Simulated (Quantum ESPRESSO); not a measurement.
# InP (F-43m): phonons by level of theory

Wanted: the same phonon run on InP (F-43m) at several levels.

Program: Quantum ESPRESSO 7.5. Level of theory: DFT LDA, scalar-relativistic, plane waves, PseudoDojo norm-conserving pseudopotentials. Results are calculated unless marked as measured.

Experimental background.

For InP, zinc blende (B3) (undoped (001) wafer, vertical gradient freeze, not indented), “Effect of the Indentation Load on the Raman Spectra of the InP Crystal” (2022, pmc:9331096) gives, by confocal micro-Raman, 532 nm: Raman mode (TO) 306.9 ± 0.3 cm⁻¹ [TO mode is forbidden in backscattering from a (001) surface, so the line is weak].

Report form: the programs' logs are mostly left out.

The database entry behind the starting cell differs from later determinations by our own check (0.1 to 0.3 % short, probably kX units), so it need not match the best structure at ambient conditions.

### Step 1. Starting point

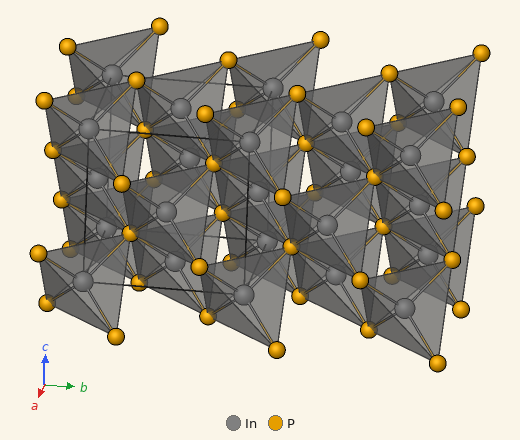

Start, viewed slightly off an axis; indium grey, phosphorus orange. 1×2×1 cells are drawn. This picture shows the conventional cell, with its axes. Some periodic images of atoms are drawn too.

### Step 2. A first look

A cheap run with smearing and empty bands tells whether the crystal has a gap, which decides between fixed occupations and smearing later on.

probe.in

```
&control
   calculation = 'scf'
   prefix = 'x'
   outdir = './tmp'
   pseudo_dir = './pseudo'
   tprnfor = .true.
   tstress = .true.
   verbosity = 'high'
/
&system
   ibrav = 0
   nat = 2
   ntyp = 2
   ecutwfc = 70.0
   occupations = 'smearing'
   smearing = 'gaussian'
   degauss = 0.01
/
&electrons
   conv_thr = 1.0d-07
   mixing_beta = 0.7
   electron_maxstep = 100
/
ATOMIC_SPECIES
 In    114.8180  In.upf
 P      30.9738  P.upf
CELL_PARAMETERS angstrom
     0.000000000    2.930500000    2.930500000
     2.930500000    0.000000000    2.930500000
     2.930500000    2.930500000    0.000000000
ATOMIC_POSITIONS crystal
 In     0.000000000   0.000000000   0.000000000
 P      0.250000000   0.250000000   0.250000000
K_POINTS automatic
 6 6 6 0 0 0
```

Command:

```
> OMP_NUM_THREADS=1 mpirun -n 4 pw.x -nk 4 -in probe.in > probe.out
```

Elapsed: 8.4 s, on 4 MPI ranks of Intel Xeon at 2.50GHz (Skylake/Cascade Lake), shared host; 31 s of CPU time.

This step gave:

| Property | Result |
| --- | --- |
| volume per atom | 25.17 Å³ |
| pressure | -1.392 GPa |
| gap on the k-mesh | 0.4831 eV |

A gap of 0.48 eV opens on this mesh, so the crystal is taken as an insulator; the start stands at -1.4 GPa.

### Step 3. Relaxation

The relaxation runs at a cutoff a fifth above that of the response, since stress converges more slowly with the basis than frequencies do. Forces and stress are brought to rest with tight thresholds.

relax.in

```
&control
   calculation = 'vc-relax'
   prefix = 'x'
   outdir = './tmp'
   pseudo_dir = './pseudo'
   tprnfor = .true.
   tstress = .true.
   forc_conv_thr = 2.0d-05
   etot_conv_thr = 1.0d-07
   nstep = 40
/
&system
   ibrav = 0
   nat = 2
   ntyp = 2
   ecutwfc = 84
   occupations = 'fixed'
   nbnd = 11
/
&electrons
   conv_thr = 1.0d-11
   mixing_beta = 0.7
   electron_maxstep = 100
/
&ions
/
&cell
   press_conv_thr = 0.2
/
ATOMIC_SPECIES
 In    114.8180  In.upf
 P      30.9738  P.upf
CELL_PARAMETERS angstrom
     0.000000000    2.930500000    2.930500000
     2.930500000    0.000000000    2.930500000
     2.930500000    2.930500000    0.000000000
ATOMIC_POSITIONS crystal
 In     0.000000000   0.000000000   0.000000000
 P      0.250000000   0.250000000   0.250000000
K_POINTS automatic
 10 10 10 0 0 0
```

Command:

```
> OMP_NUM_THREADS=1 mpirun -n 4 pw.x -nk 4 -in relax.in > relax.out
```

It took 2.1 min on 4 MPI ranks.

Step by step:

```csv
step,energy less that of the first step (eV),largest force (eV/Å),pressure (GPa),volume (Å³)
1,0.0000,0.0000,-1.34,50.33
2,-0.0024,0.0000,-0.89,49.99
3,-0.0041,0.0000,-0.18,49.48
4,-0.0042,0.0000,0.00,49.35
5,-0.0042,0.0000,0.00,49.35
6,-0.0042,0.0000,0.00,49.35
```

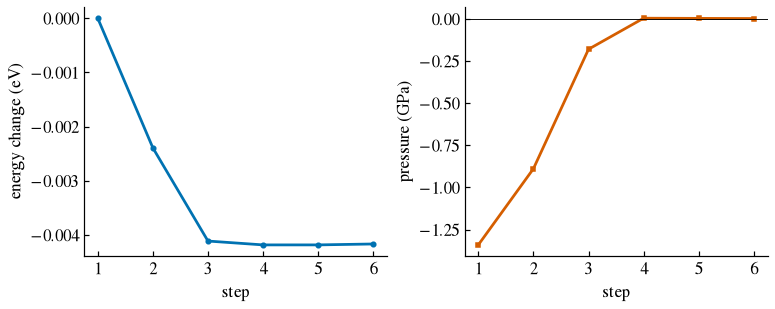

Energy and pressure along the relaxation.

```csv
"conventional cell, symmetrised",before,after,change
a (Å),5.861,5.823,-0.7 %
b (Å),5.861,5.823,-0.7 %
c (Å),5.861,5.823,-0.7 %
volume (Å³/atom),25.17,24.68,-2.0 %
```

The relaxed structure:

```xyz
2
Lattice="0.0000 2.9113 2.9113 2.9113 0.0000 2.9113 2.9113 2.9113 0.0000" Properties=species:S:1:pos:R:3 pbc="T T T"
In    0.0000    0.0000    0.0000
P     1.4556    1.4556    1.4556
```

The last row of the table of steps is pw.x's closing run on a basis chosen anew for the final cell, so its energy can jump.

Read from the output:

* volume per atom: 24.68 Å³
* pressure: 0.002 GPa
* gap on the k-mesh: 0.5949 eV

The volume changes by -2.0 % from the cell with which this run began.

### Step 4. Self-consistent run for the response

Perturbation theory inherits every error of the wavefunctions, so the threshold is set near the limit of the arithmetic. With a gap, occupations are fixed, which also allows the response to an electric field.

scf.in

```
&control
   calculation = 'scf'
   prefix = 'x'
   outdir = './tmp'
   pseudo_dir = './pseudo'
   tprnfor = .true.
   tstress = .true.
/
&system
   ibrav = 0
   nat = 2
   ntyp = 2
   ecutwfc = 70.0
   occupations = 'fixed'
   nbnd = 11
/
&electrons
   conv_thr = 1.0d-12
   mixing_beta = 0.7
   electron_maxstep = 100
/
ATOMIC_SPECIES
 In    114.8180  In.upf
 P      30.9738  P.upf
CELL_PARAMETERS angstrom
     0.000000000    2.911293188    2.911293188
     2.911293188    0.000000000    2.911293188
     2.911293188    2.911293188    0.000000000
ATOMIC_POSITIONS crystal
 In     0.000000000   0.000000000   0.000000000
 P      0.250000000   0.250000000   0.250000000
K_POINTS automatic
 10 10 10 0 0 0
```

Command:

```
> OMP_NUM_THREADS=1 mpirun -n 4 pw.x -nk 4 -in scf.in > scf.out
```

The job ended after 26 s (4 MPI ranks).

Numbers from this step:

* pressure: -0.001 GPa

The cell stands at -0.001 GPa, close enough for phonons.

### Step 5. Linear response at Γ

At q = 0 one unit cell holds all displacements; symmetry groups them into irreducible representations that are solved one by one. The response to a field gives ε∞ and the Born charges, which polar modes need.

ph.in

```
phonons
&inputph
   prefix = 'x'
   outdir = './tmp'
   fildyn = 'g.dyn'
   tr2_ph = 1.0d-18
   epsil = .true.
/
0.000000000000 0.000000000000 0.000000000000
```

Command:

```
> OMP_NUM_THREADS=1 mpirun -n 4 ph.x -nk 4 -in ph.in > ph.out
```

Run time: 9.7 min. Hardware: 4 MPI ranks.

This step gave:

| Item | Value |
| --- | --- |
| miss of the charge sum rule | 0.05441 e |
| largest acoustic frequency at the zone centre before the sum rule | 1.33 cm⁻¹ |
| highest optical zone-centre mode (no LO-TO term) | 304.2 cm⁻¹ |
| lowest optical zone-centre mode | 304.2 cm⁻¹ |
| mean high-frequency dielectric constant | 14.63 |
| largest Born charge in size (third of the trace) | 2.533 e |

Born charge (rows field, columns displacement), before the sum rule (e), principal values of the symmetric part by kind of site:

```csv
atom,atoms with these values,low,middle,high,mean
In1,1,2.48,2.48,2.48,2.48
P2,1,-2.53,-2.53,-2.53,-2.53
```

In full for P2:

```
-2.53  0.00  0.00
 0.00 -2.53  0.00
 0.00  0.00 -2.53
```

High-frequency dielectric tensor:

```
14.63  0.00  0.00
 0.00 14.63  0.00
 0.00  0.00 14.63
```

The acoustic modes at Γ come out as far as 1.3 cm⁻¹ from zero, where they should vanish, a small numerical error; the Born charges miss their sum rule by 0.054 e, too much: mesh or cutoff is short for the field response.

### Step 6. Modes with the sum rule

A rigid shift of the crystal must cost nothing, but grids and finite bases break this; the acoustic sum rule is imposed before the matrix is diagonalised again. With Born charges the intensities follow, and the static dielectric tensor.

dynmat.in

```
&input
   fildyn = 'g.dyn'
   asr = 'simple'
   fileig = 'dynmat.eig'
   lperm = .true.
/
```

Command:

```
> dynmat.x -in dynmat.in > dynmat.out
```

Elapsed: 0.72 s, on 1 thread.

Numbers from this step:

| Property | Result |
| --- | --- |
| mean static dielectric constant | 17.41 |

Unit eigenvectors of the mass-weighted matrix after the sum rule; no LO-TO term. Modes at Γ, with each element's share of the kinetic energy:

```csv
mode,frequency (cm⁻¹),symmetry,In %,P %
1,0.0,acoustic,79,21
2,0.0,acoustic,79,21
3,0.0,acoustic,79,21
4,304.2,T2,21,79
5,304.2,T2,21,79
6,304.2,T2,21,79
```

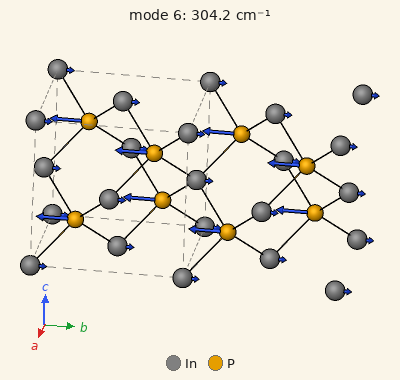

Displacement patterns of mode 6 at Γ; arrows are exaggerated. Bonds to atoms that aren't drawn are left out. 1×2×1 conventional cells are drawn. Some periodic images of atoms are drawn too.

Degenerate modes summed, no LO-TO term. Lines of the infrared spectrum (strongest = 100):

```csv
position (cm⁻¹),lines merged,label,"IR intensity, relative"
304,3,T2,100
```

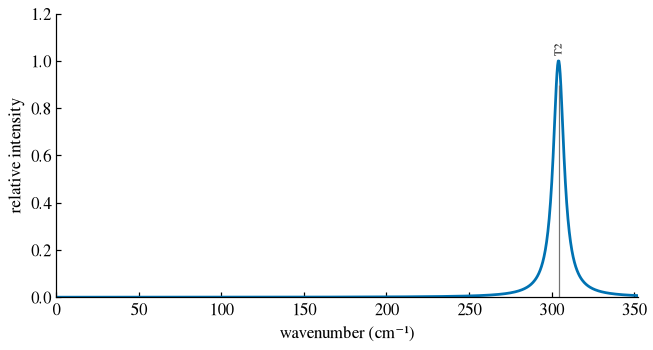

The infrared spectrum, broadened with Lorentzians of width 8 cm⁻¹; bars mark the lines.

Static dielectric tensor (ions relaxed, fixed cell):

```
17.41  0.00  0.00
 0.00 17.41  0.00
 0.00  0.00 17.41
```

The rule moves no optical mode by more than 0.1 cm⁻¹.

### Step 7. Modes along a direction of q (1 0 0)

A longitudinal polar mode sets up a macroscopic field that stiffens it; the term hangs on the direction from which q goes to zero.

dynmat.in

```
&input
   fildyn = 'g.dyn'
   asr = 'simple'
   fileig = 'dynmat.eig'
   q(1) = 1.0
   q(2) = 0.0
   q(3) = 0.0
/
```

Command:

```
> dynmat.x -in dynmat.in > dynmat.out
```

Wall time 0.64 s (1 thread).

This step gave:

| Quantity | Value |
| --- | --- |
| highest mode moved by the LO-TO term | 331.8 cm⁻¹ |

Zone-centre frequencies as printed; negative means imaginary. Modes:

```csv
mode,frequency (cm⁻¹)
1,0
2,0
3,0
4,304.2
5,304.2
6,331.8
```

The field moves one mode, from 304 to 332 cm⁻¹; the others stay.

### Step 8. Relaxation, PBE, PseudoDojo NC

Each level has its own equilibrium cell, and frequencies belong to that cell.

The potential files change with the level, under the same file names as before.

This step: DFT PBE, scalar-relativistic, plane waves, PseudoDojo norm-conserving pseudopotentials (Quantum ESPRESSO 7.5).

Edit relax.in of step 3 so:

```diff
@@ -33,5 +33,5 @@
 CELL_PARAMETERS angstrom
-     0.000000000    2.930500000    2.930500000
-     2.930500000    0.000000000    2.930500000
-     2.930500000    2.930500000    0.000000000
+     0.000000000    2.911293188    2.911293188
+     2.911293188    0.000000000    2.911293188
+     2.911293188    2.911293188    0.000000000
 ATOMIC_POSITIONS crystal
@@ -40,2 +40,2 @@
 K_POINTS automatic
- 10 10 10 0 0 0
+ 8 8 8 0 0 0
```

Command:

```
> OMP_NUM_THREADS=1 mpirun -n 4 pw.x -nk 4 -in relax.in > relax.out
```

Run time: 1.9 min. Hardware: 4 MPI ranks.

Relaxation path:

```csv
step,energy less that of the first step (eV),largest force (eV/Å),pressure (GPa),volume (Å³)
1,0.0000,0.0000,4.95,49.35
2,-0.0310,0.0000,3.00,50.61
3,-0.0488,0.0000,1.11,52.01
4,-0.0520,0.0000,0.08,52.88
5,-0.0521,0.0000,0.00,52.95
6,-0.0521,0.0000,0.00,52.95
7,-0.0522,0.0000,0.01,52.95
```

```csv
"conventional cell, symmetrised",before,after,change
a (Å),5.823,5.961,+2.4 %
b (Å),5.823,5.961,+2.4 %
c (Å),5.823,5.961,+2.4 %
volume (Å³/atom),24.68,26.48,+7.3 %
```

Final coordinates:

```cif
data_structure
_symmetry_space_group_name_H-M 'P 1'
_symmetry_Int_Tables_number 1
_cell_length_a 4.2150
_cell_length_b 4.2150
_cell_length_c 4.2150
_cell_angle_alpha 60.000
_cell_angle_beta 60.000
_cell_angle_gamma 60.000
_cell_volume 52.95
loop_
_atom_site_label
_atom_site_type_symbol
_atom_site_fract_x
_atom_site_fract_y
_atom_site_fract_z
_atom_site_occupancy
In1 In 0.00000 0.00000 0.00000 1
P2 P 0.25000 0.25000 0.25000 1
```

Numbers from this step:

```yaml
volume_per_atom: 26.48 Å³
pressure: 0.005 GPa
gap_on_the_k_mesh: 0.4329 eV
```

The volume changes by +7.3 % from the cell with which this run began.

### Step 9. Ground state, PBE, PseudoDojo NC

Edit scf.in of step 4 so:

```diff
@@ -25,5 +25,5 @@
 CELL_PARAMETERS angstrom
-     0.000000000    2.911293188    2.911293188
-     2.911293188    0.000000000    2.911293188
-     2.911293188    2.911293188    0.000000000
+     0.000000000    2.980437848    2.980437848
+     2.980437848    0.000000000    2.980437848
+     2.980437848    2.980437848    0.000000000
 ATOMIC_POSITIONS crystal
```

Command:

```
> OMP_NUM_THREADS=1 mpirun -n 4 pw.x -nk 4 -in scf.in > scf.out
```

It took 30 s on 4 MPI ranks.

This step gave:

| Quantity | Value |
| --- | --- |
| pressure | 0.01200 GPa |
| gap on the k-mesh | 0.4334 eV |

### Step 10. Linear response at Γ, PBE, PseudoDojo NC

It starts from a fresh copy of the ground state of step 9.

ph.in is that of step 5.

Command:

```
> OMP_NUM_THREADS=1 mpirun -n 4 ph.x -nk 4 -in ph.in > ph.out
```

Elapsed: 11 min, on 4 MPI ranks; 44 min of CPU time.

Read from the output:

- miss of the charge sum rule: 0.06294 e
- largest acoustic frequency at the zone centre before the sum rule: -1.97 cm⁻¹
- highest optical zone-centre mode (no LO-TO term): 284.6 cm⁻¹
- lowest optical zone-centre mode: 284.6 cm⁻¹
- mean high-frequency dielectric constant: 19.12
- largest Born charge in size (third of the trace): 2.705 e

Born charge (rows field, columns displacement), before the sum rule (e), principal values of the symmetric part by kind of site:

```csv
atom,atoms with these values,low,middle,high,mean
In1,1,2.64,2.64,2.64,2.64
P2,1,-2.71,-2.71,-2.71,-2.71
```

In full for P2:

```
-2.71  0.00  0.00
 0.00 -2.71  0.00
 0.00  0.00 -2.71
```

The acoustic modes at Γ come out as far as 2.0 cm⁻¹ from zero, where they should vanish, a small numerical error; the Born charges miss their sum rule by 0.063 e, too much: mesh or cutoff is short for the field response.

### Step 11. Zone-centre analysis, PBE, PseudoDojo NC

dynmat.in

```
&input
   fildyn = 'g.dyn'
   asr = 'simple'
   fileig = 'dynmat.eig'
   lperm = .true.
/
```

Command:

```
> dynmat.x -in dynmat.in > dynmat.out
```

Wall time 0.74 s (1 thread).

Numbers from this step:

* mean static dielectric constant: 22.48

Unit eigenvectors of the mass-weighted matrix after the sum rule; no LO-TO term. The modes at Γ (shares of kinetic energy by element, %):

```csv
mode,frequency (cm⁻¹),symmetry,In %,P %
1,0.0,acoustic,79,21
2,0.0,acoustic,79,21
3,0.0,acoustic,79,21
4,284.6,T2,21,79
5,284.6,T2,21,79
6,284.6,T2,21,79
```

With PBE and PseudoDojo NC the highest optical mode lies at 285 cm⁻¹, -6.4 % from the first level, in a cell 7.3 % larger.

### Step 12. A frozen mode, PBE, PseudoDojo NC

The atoms are moved along one mode, by 0.015 Å at most in any Cartesian component, and the restoring forces give its frequency without the response code: a check of the response kernel of this functional.

frozen.in

```
&control
   calculation = 'scf'
   prefix = 'x'
   outdir = './tmp'
   pseudo_dir = './pseudo'
   tprnfor = .true.
/
&system
   ibrav = 0
   nat = 2
   ntyp = 2
   ecutwfc = 70.0
   occupations = 'fixed'
   nbnd = 11
/
&electrons
   conv_thr = 1.0d-11
   mixing_beta = 0.7
   electron_maxstep = 100
/
ATOMIC_SPECIES
 In    114.8180  In.upf
 P      30.9738  P.upf
CELL_PARAMETERS angstrom
     0.000000000    2.980437848    2.980437848
     2.980437848    0.000000000    2.980437848
     2.980437848    2.980437848    0.000000000
ATOMIC_POSITIONS crystal
 In     0.000678830  -0.000678830  -0.000678830
 P      0.247483591   0.252516409   0.252516409
K_POINTS automatic
 10 10 10 0 0 0
```

Command:

```
> OMP_NUM_THREADS=1 mpirun -n 4 pw.x -nk 4 -in frozen.in > frozen.out
```

It took 1.8 min on 4 MPI ranks.

This step gave:

```
gap on the k-mesh              : 0.3989 eV
frequency from the forces      : 284.6 cm⁻¹
frequency from linear response : 284.6 cm⁻¹
```

The forces give 284.6 cm⁻¹ against 284.6 cm⁻¹ from linear response after the sum rule.

### Step 13. Modes along a direction of q (0 0 1)

dynmat.in

```
&input
   fildyn = 'g.dyn'
   asr = 'simple'
   fileig = 'dynmat.eig'
   q(1) = 0.0
   q(2) = 0.0
   q(3) = 1.0
/
```

Command:

```
> dynmat.x -in dynmat.in > dynmat.out
```

The job ended after 0.64 s (1 thread).

This step gave:

```
highest mode moved by the LO-TO term : 308.7 cm⁻¹
```

Zone-centre frequencies as printed; negative means imaginary. Modes:

```csv
mode,frequency (cm⁻¹)
1,0
2,0
3,0
4,284.6
5,284.6
6,308.7
```

The field moves one mode, from 285 to 309 cm⁻¹; the others stay.

### Step 14. Relaxing the cell and atoms, PBEsol, PseudoDojo NC

The potential files change with the level, under the same file names as before.

This step: DFT PBEsol, scalar-relativistic, plane waves, PseudoDojo norm-conserving pseudopotentials (Quantum ESPRESSO 7.5).

relax.in is that of step 8.

Command:

```
> OMP_NUM_THREADS=1 mpirun -n 4 pw.x -nk 4 -in relax.in > relax.out
```

Run time: 1.8 min. Hardware: 4 MPI ranks.

Step by step:

```csv
step,energy less that of the first step (eV),largest force (eV/Å),pressure (GPa),volume (Å³)
1,0.0000,0.0000,2.14,49.35
2,-0.0058,0.0000,1.33,49.89
3,-0.0092,0.0000,0.48,50.49
4,-0.0098,0.0000,0.02,50.84
5,-0.0098,0.0000,0.00,50.85
6,-0.0098,0.0000,0.00,50.85
```

```csv
"conventional cell, symmetrised",before,after,change
a (Å),5.823,5.881,+1.0 %
b (Å),5.823,5.881,+1.0 %
c (Å),5.823,5.881,+1.0 %
volume (Å³/atom),24.68,25.43,+3.0 %
```

Final coordinates:

```
CELL_PARAMETERS angstrom
0.00000 2.94051 2.94051
2.94051 0.00000 2.94051
2.94051 2.94051 0.00000
ATOMIC_POSITIONS crystal
In 0.00000 0.00000 0.00000
P 0.25000 0.25000 0.25000
```

Read from the output:

* volume per atom: 25.43 Å³
* pressure: 0.002 GPa
* gap on the k-mesh: 0.5581 eV

The volume changes by +3.0 % from the cell with which this run began.

### Step 15. Ground state, PBEsol, PseudoDojo NC

Edit scf.in of step 9 so:

```diff
@@ -25,5 +25,5 @@
 CELL_PARAMETERS angstrom
-     0.000000000    2.980437848    2.980437848
-     2.980437848    0.000000000    2.980437848
-     2.980437848    2.980437848    0.000000000
+     0.000000000    2.940509663    2.940509663
+     2.940509663    0.000000000    2.940509663
+     2.940509663    2.940509663    0.000000000
 ATOMIC_POSITIONS crystal
```

Command:

```
> OMP_NUM_THREADS=1 mpirun -n 4 pw.x -nk 4 -in scf.in > scf.out
```

It took 30 s on 4 MPI ranks.

Numbers from this step:

```
pressure          : 0.007000 GPa
gap on the k-mesh : 0.5587 eV
```

[end of part 1 of 2]

[Host names and launcher messages were left out of these logs when they were recorded.]

[Logs are printed without paths, hosts, clocks, repeated set-up lines and the standing remarks that a program may print on its own settings, such as how far it seeks lower states.]

[Hosts, paths, dates, database ids (printed as entryN), source tags and the programs' standing remarks are cut or masked in the printed files.]
